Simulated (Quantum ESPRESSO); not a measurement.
## Grüneisen parameters and expansion of KBr (Fm-3m)

Aim: how the vibrations of KBr shift with volume, and the expansion that follows.

Measurements to reproduce:
- volume expansion coefficient 116.1 1e-6/K and heat capacity C_P per formula unit 52.3 J/mol/K near room temperature (given in “High-Throughput Prediction of Finite-Temperature Properties using the Quasi-Harmonic Approximation”, 2016, arXiv:1603.06924)
- volume expansion coefficient 117.6 1e-6/K near room temperature (given in “Descriptors for thermal expansion in solids”, 2017, arXiv:1701.03966)

Method: DFT PBE, scalar-relativistic, plane waves, GBRV ultrasoft pseudopotentials, in Quantum ESPRESSO 7.5.

## 1. The structure

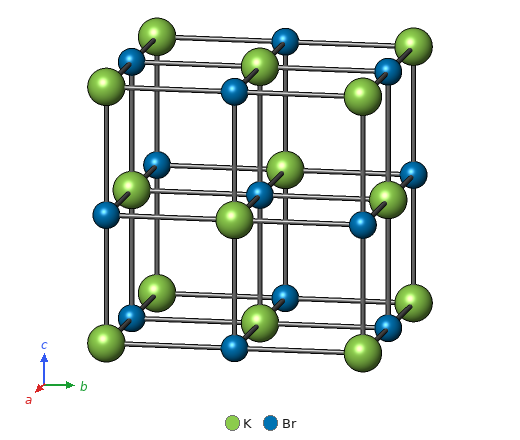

The cell as given, slightly off an axis (potassium green, bromine blue). This picture shows the conventional cell, with its axes. Some periodic images of atoms are drawn too.

## 2. Probe on a coarse mesh

Before spending time, one coarse run tells the gap and the pressure of the starting cell.

File probe.in:

```
&CONTROL
  calculation = 'scf'
  prefix      = 'x'
  outdir      = './tmp'
  pseudo_dir  = './pseudo'
  tprnfor     = .true.
  tstress     = .true.
  verbosity   = 'high'
/
&SYSTEM
  ibrav       = 0
  nat         = 2
  ntyp        = 2
  ecutwfc     = 40.0
  ecutrho     = 240.0
  occupations = 'smearing'
  smearing    = 'gaussian'
  degauss     = 0.01
/
&ELECTRONS
  conv_thr         = 1.0d-07
  mixing_beta      = 0.7
  electron_maxstep = 100
/
ATOMIC_SPECIES
 K      39.0983  K.upf
 Br     79.9040  Br.upf
CELL_PARAMETERS angstrom
     0.000000000    3.300000000    3.300000000
     3.300000000    0.000000000    3.300000000
     3.300000000    3.300000000    0.000000000
ATOMIC_POSITIONS crystal
 K      0.000000000   0.000000000   0.000000000
 Br     0.500000000   0.500000000   0.500000000
K_POINTS automatic
 6 6 6 0 0 0
```

On the command line:

```sh
$ OMP_NUM_THREADS=1 mpirun -n 4 pw.x -nk 4 -in probe.in > probe.out
```

Log:

```text
Program PWSCF v.7.5

     This program is part of the open-source Quantum ESPRESSO suite
     for quantum simulation of materials; please cite
         "P. Giannozzi et al., J. Phys.:Condens. Matter 21 395502 (2009);
         "P. Giannozzi et al., J. Phys.:Condens. Matter 29 465901 (2017);
         "P. Giannozzi et al., J. Chem. Phys. 152 154105 (2020);
     in publications or presentations arising from this work. More details at

     Message from routine setup:
     using ibrav=0 with symmetry is DISCOURAGED, use correct ibrav instead

     G-vector sticks info
     --------------------
     sticks:   dense  smooth     PW     G-vecs:    dense   smooth      PW
     Sum        1285     847    253                30467    16529    2733

     Using Slab Decomposition

     bravais-lattice index     =            0
     lattice parameter (alat)  =       8.8192  a.u.
     unit-cell volume          =     485.0298 (a.u.)^3
     number of atoms/cell      =            2
     number of atomic types    =            2
     number of electrons       =        16.00
     number of Kohn-Sham states=           12
     kinetic-energy cutoff     =      40.0000  Ry
     charge density cutoff     =     240.0000  Ry
     scf convergence threshold =      1.0E-07
     mixing beta               =       0.7000
     number of iterations used =            8  plain     mixing
     Exchange-correlation=  SLA  PW   PBX  PBC
                           (   1   4   3   4   0   0   0)

     celldm(1)=   8.819172  celldm(2)=   0.000000  celldm(3)=   0.000000
     celldm(4)=   0.000000  celldm(5)=   0.000000  celldm(6)=   0.000000

     crystal axes: (cart. coord. in units of alat)
               a(1) = (   0.000000   0.707107   0.707107 )
               a(2) = (   0.707107   0.000000   0.707107 )
               a(3) = (   0.707107   0.707107   0.000000 )

     reciprocal axes: (cart. coord. in units 2 pi/alat)
               b(1) = ( -0.707107  0.707107  0.707107 )
               b(2) = (  0.707107 -0.707107  0.707107 )
               b(3) = (  0.707107  0.707107 -0.707107 )

     PseudoPot. # 1 for K  read from file:
     ./pseudo/K.upf
     Pseudo is Ultrasoft + core correction, Zval =  9.0
     Using radial grid of  841 points,  6 beta functions with:
                l(1) =   0
                l(2) =   0
                l(3) =   1
                l(4) =   1
                l(5) =   2
                l(6) =   2
     Q(r) pseudized with  6 coefficients,  rinner =    1.500   1.500   1.500
                                                       1.500   1.500

     PseudoPot. # 2 for Br read from file:
     ./pseudo/Br.upf
     Pseudo is Ultrasoft + core correction, Zval =  7.0
     Using radial grid of  879 points,  6 beta functions with:
                l(1) =   0
                l(2) =   0
                l(3) =   1
                l(4) =   1
                l(5) =   2
                l(6) =   2
     Q(r) pseudized with  8 coefficients,  rinner =    1.100   1.100   1.100
                                                       1.100   1.100

     atomic species   valence    mass     pseudopotential
     K                 9.00    39.09830     K ( 1.00)
     Br                7.00    79.90400     Br( 1.00)

     48 Sym. Ops., with inversion, found

                                    s                        frac. trans.

      isym =  1     identity

 cryst.   s( 1) = (     1          0          0      )
                  (     0          1          0      )
                  (     0          0          1      )

 cart.    s( 1) = (  1.0000000 -0.0000000  0.0000000 )
                  ( -0.0000000  1.0000000  0.0000000 )
                  ( -0.0000000  0.0000000  1.0000000 )

      isym =  2     180 deg rotation - cart. axis [0,0,1]

 cryst.   s( 2) = (     0          1         -1      )
                  (     1          0         -1      )
                  (     0          0         -1      )

 cart.    s( 2) = ( -1.0000000  0.0000000  0.0000000 )
                  (  0.0000000 -1.0000000  0.0000000 )
                  (  0.0000000 -0.0000000  1.0000000 )

      isym =  3     180 deg rotation - cart. axis [0,1,0]

 cryst.   s( 3) = (     0         -1          1      )
                  (     0         -1          0      )
                  (     1         -1          0      )

 cart.    s( 3) = ( -1.0000000 -0.0000000 -0.0000000 )
                  (  0.0000000  1.0000000 -0.0000000 )
                  (  0.0000000  0.0000000 -1.0000000 )

      isym =  4     180 deg rotation - cart. axis [1,0,0]

 cryst.   s( 4) = (    -1          0          0      )
                  (    -1          0          1      )
                  (    -1          1          0      )

 cart.    s( 4) = (  1.0000000  0.0000000 -0.0000000 )
                  ( -0.0000000 -1.0000000 -0.0000000 )
                  ( -0.0000000 -0.0000000 -1.0000000 )

      isym =  5     180 deg rotation - cart. axis [1,1,0]

 cryst.   s( 5) = (    -1          0          1      )
[...]
cart.    s( 5) = ( -0.0000000  1.0000000 -0.0000000 )
[...]
isym =  6     180 deg rotation - cart. axis [1,-1,0]

 cryst.   s( 6) = (     0         -1          0      )
[...]
cart.    s( 6) = (  0.0000000 -1.0000000 -0.0000000 )
[...]
isym =  7      90 deg rotation - cart. axis [0,0,-1]

 cryst.   s( 7) = (     0          1          0      )
[...]
cart.    s( 7) = (  0.0000000  1.0000000  0.0000000 )
[...]
isym =  8      90 deg rotation - cart. axis [0,0,1]

 cryst.   s( 8) = (     1          0         -1      )
[...]
cart.    s( 8) = ( -0.0000000 -1.0000000  0.0000000 )
[...]
isym =  9     180 deg rotation - cart. axis [1,0,1]

 cryst.   s( 9) = (    -1          1          0      )
[...]
cart.    s( 9) = (  0.0000000  0.0000000  1.0000000 )
[...]
isym = 10     180 deg rotation - cart. axis [-1,0,1]

 cryst.   s(10) = (     0          0         -1      )
[...]
cart.    s(10) = ( -0.0000000  0.0000000 -1.0000000 )
[...]
isym = 11      90 deg rotation - cart. axis [0,1,0]

 cryst.   s(11) = (     0          0          1      )
[...]
cart.    s(11) = ( -0.0000000 -0.0000000  1.0000000 )
[...]
isym = 12      90 deg rotation - cart. axis [0,-1,0]

 cryst.   s(12) = (     1         -1          0      )
[...]
7.6862   9.3369  11.1705  11.1707

     occupation numbers
     1.0000   1.0000   1.0000   1.0000   1.0000   1.0000   1.0000   1.0000
     0.0000   0.0000   0.0000   0.0000

          k = 0.2357 0.0000-0.0000 (  2061 PWs)   bands (ev):

   -26.6889 -11.2416 -10.1688 -10.1688 -10.0854   0.6439   1.0106   1.0106
     6.3278   8.0842   9.3887   9.3894

     occupation numbers
     1.0000   1.0000   1.0000   1.0000   1.0000   1.0000   1.0000   1.0000
     0.0000   0.0000   0.0000   0.0000

          k = 0.3536 0.1179-0.1179 (  2059 PWs)   bands (ev):

   -26.6866 -11.2785 -10.1746 -10.1730 -10.0315   0.3018   0.8421   0.8913
     7.2701   7.9891  10.0809  10.1206

     occupation numbers
     1.0000   1.0000   1.0000   1.0000   1.0000   1.0000   1.0000   1.0000
     0.0000   0.0000   0.0000   0.0000

          k =-0.2357-0.4714 0.4714 (  2070 PWs)   bands (ev):

   -26.6848 -11.3160 -10.1824 -10.1734  -9.9755   0.0744   0.6819   0.7758
     7.8691   8.9094  10.3674  10.6626

     occupation numbers
     1.0000   1.0000   1.0000   1.0000   1.0000   1.0000   1.0000   1.0000
     0.0000   0.0000   0.0000   0.0000

          k =-0.1179-0.3536 0.3536 (  2071 PWs)   bands (ev):

   -26.6852 -11.3200 -10.1891 -10.1657  -9.9685   0.1093   0.7195   0.7731
     7.8580   8.8258  10.1373  10.1649

     occupation numbers
     1.0000   1.0000   1.0000   1.0000   1.0000   1.0000   1.0000   1.0000
     0.0000   0.0000   0.0000   0.0000

          k = 0.0000-0.2357 0.2357 (  2071 PWs)   bands (ev):

[...]
occupation numbers
[...]
k = 0.4714 0.0000-0.0000 (  2064 PWs)   bands (ev):

[...]
occupation numbers
[...]
k =-0.1179-0.5893 0.5893 (  2074 PWs)   bands (ev):

[...]
occupation numbers
[...]
k =-0.0000-0.4714 0.4714 (  2079 PWs)   bands (ev):

[...]
occupation numbers
[...]
k =-0.7071 0.0000 0.0000 (  2068 PWs)   bands (ev):

   -26.6836 -11.0982 -10.2506 -10.1958 -10.1958   0.2850   0.8121   0.8121
     6.9678   8.2978  10.4656  10.6028

     occupation numbers
     1.0000   1.0000   1.0000   1.0000   1.0000   1.0000   1.0000   1.0000
     0.0000   0.0000   0.0000   0.0000

          k =-0.2357-0.4714 0.7071 (  2071 PWs)   bands (ev):

   -26.6848 -11.2576 -10.1993 -10.1812 -10.0365   0.2331   0.7231   0.7536
     7.9432   8.1628   9.9680  10.8740

     occupation numbers
     1.0000   1.0000   1.0000   1.0000   1.0000   1.0000   1.0000   1.0000
     0.0000   0.0000   0.0000   0.0000

          k =-0.1179-0.3536 0.5893 (  2072 PWs)   bands (ev):

   -26.6839 -11.2457 -10.2089 -10.1956 -10.0327   0.2711   0.5697   0.7011
     8.3077   8.6894   9.6530  10.2591

     occupation numbers
     1.0000   1.0000   1.0000   1.0000   1.0000   1.0000   1.0000   1.0000
     0.0000   0.0000   0.0000   0.0000

          k =-0.7071 0.2357 0.0000 (  2090 PWs)   bands (ev):

   -26.6835 -11.1729 -10.2375 -10.2096 -10.0951   0.3905   0.6212   0.6494
     7.6981   9.0219   9.3954  10.3382

     occupation numbers
     1.0000   1.0000   1.0000   1.0000   1.0000   1.0000   1.0000   1.0000
     0.0000   0.0000   0.0000   0.0000

     the Fermi energy is     2.3856 ev

!    total energy              =    -104.09470394 Ry
     estimated scf accuracy    <       0.00000003 Ry
     smearing contrib. (-TS)   =      -0.00000000 Ry
     internal energy E=F+TS    =    -104.09470394 Ry

     The total energy is F=E-TS. E is the sum of the following terms:
     one-electron contribution =     -29.45890445 Ry
     hartree contribution      =      19.44825638 Ry
     xc contribution           =     -35.28618070 Ry
     ewald contribution        =     -58.79787518 Ry

     convergence has been achieved in   7 iterations

     Forces acting on atoms (cartesian axes, Ry/au):

     atom    1 type  1   force =     0.00000000   -0.00000000   -0.00000000
     atom    2 type  2   force =    -0.00000000    0.00000000    0.00000000
     The non-local contrib.  to forces
     atom    1 type  1   force =     0.00000000    0.00000000    0.00000000
     atom    2 type  2   force =     0.00000000   -0.00000000   -0.00000000
     The ionic contribution  to forces
     atom    1 type  1   force =     0.00000000    0.00000000    0.00000000
     atom    2 type  2   force =     0.00000000   -0.00000000    0.00000000
     The local contribution  to forces
     atom    1 type  1   force =     0.00000000    0.00000000    0.00000000
     atom    2 type  2   force =    -0.00000000   -0.00000000   -0.00000000
     The core correction contribution to forces
     atom    1 type  1   force =     0.00000000    0.00000000   -0.00000000
     atom    2 type  2   force =    -0.00000000    0.00000000   -0.00000000
     The Hubbard contrib.    to forces
     atom    1 type  1   force =     0.00000000    0.00000000    0.00000000
     atom    2 type  2   force =     0.00000000    0.00000000    0.00000000
     The SCF correction term to forces
     atom    1 type  1   force =     0.00000000   -0.00000000   -0.00000000
     atom    2 type  2   force =     0.00000000    0.00000000   -0.00000000

     Total force =     0.000000     Total SCF correction =     0.000000

     Computing stress (Cartesian axis) and pressure

          total   stress  (Ry/bohr**3)                   (kbar)     P=        1.49
   0.00001012  -0.00000000  -0.00000000            1.49       -0.00       -0.00
  -0.00000000   0.00001012  -0.00000000           -0.00        1.49       -0.00
  -0.00000000  -0.00000000   0.00001012           -0.00       -0.00        1.49

     kinetic stress (kbar)   5524.78      0.00      0.00
                                0.00   5524.78      0.00
                                0.00      0.00   5524.78

     local   stress (kbar)   -880.73     -0.00      0.00
                               -0.00   -880.73      0.00
                                0.00      0.00   -880.73

     nonloc. stress (kbar)    979.68     -0.00      0.00
                               -0.00    979.68     -0.00
                               -0.00     -0.00    979.68

     hartree stress (kbar)   1966.16     -0.00      0.00
                               -0.00   1966.16     -0.00
                                0.00     -0.00   1966.16

     exc-cor stress (kbar)   4714.56     -0.00      0.00
                               -0.00   4714.56      0.00
                                0.00      0.00   4714.56

     corecor stress (kbar)  -6358.68     -0.00     -0.00
                               -0.00  -6358.68     -0.00
                               -0.00     -0.00  -6358.68

     ewald   stress (kbar)  -5944.28      0.00      0.00
                                0.00  -5944.28      0.00
                                0.00      0.00  -5944.28

     hubbard stress (kbar)      0.00      0.00      0.00
                                0.00      0.00      0.00
                                0.00      0.00      0.00

     DFT-D   stress (kbar)      0.00      0.00      0.00
[...]
XDM     stress (kbar)      0.00      0.00      0.00
[...]
dft-nl  stress (kbar)      0.00      0.00      0.00
                                0.00      0.00      0.00
                                0.00      0.00      0.00

     TS-vdW  stress (kbar)      0.00      0.00      0.00
                                0.00      0.00      0.00
                                0.00      0.00      0.00

     MDB     stress (kbar)      0.00      0.00      0.00
                                0.00      0.00      0.00
                                0.00      0.00      0.00

     3D-RISM stress (kbar)      0.00      0.00      0.00
                                0.00      0.00      0.00
                                0.00      0.00      0.00

     Writing all to output data dir ./tmp/x.save/ :
     XML data file, charge density, pseudopotentials, collected wavefunctions

   JOB DONE.
```

Wall time 3.5 s (4 MPI ranks of Arm Neoverse V2, shared host); 14 s of CPU time.

This step gave:

| Item | Value |
| --- | --- |
| volume per atom | 35.94 Å³ |
| pressure | 0.149 GPa |
| gap on the k-mesh | 4.434 eV |

The start is under 0.15 GPa at this level and looks like an insulator or semiconductor on this mesh.

(Part 1 of 8 ends here.)

[Logs are printed without paths, hosts, clocks, repeated set-up lines and the standing remarks that a program may print on its own settings, such as how far it seeks lower states.]

[Hosts, paths, dates, database ids (printed as entryN), source tags and the programs' standing remarks are cut or masked in the printed files.]

[A step with changed settings may run another functional than the one named; its input shows which.]

[Of the runs on displaced cells, only some may be shown.]
